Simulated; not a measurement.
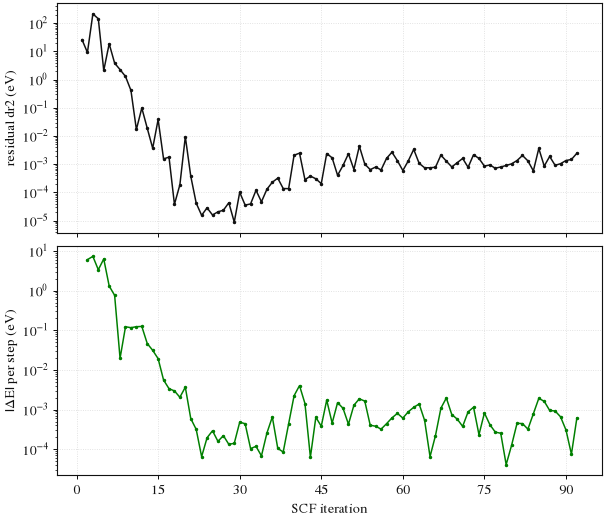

The plot shows the SCF iterations of a calculation: density residual dr2, step-to-step change of the Harris–Foulkes energy.

System: CeGaGe (I4_1md, 6 atoms in the cell).
Method: DFT PBE, spin-orbit coupling, plane waves, PAW; cutoff 420 eV, 10×10×10 k-mesh, Gaussian smearing of 0.05 eV.

Did the calculation converge?

It did not finish: the time limit cut it off after 92 iterations. The residual wanders between about 6 × 10⁻⁴ and 4 × 10⁻³ over the last 15 steps, with no lasting fall. The program keeps the magnetisation out of the quasi-Newton mixer until iteration 18 and then restarts the mixer with it.

Read the residual at the first and at the last step drawn.

It starts near 30 and ends near 2 × 10⁻³ eV.

The PBE fixed-volume relaxation with spin-orbit coupling behind this was stopped at its time limit after 16 min of wall time on 4 threads of Intel Xeon 6975P-C (Granite Rapids). Shared host; development build.
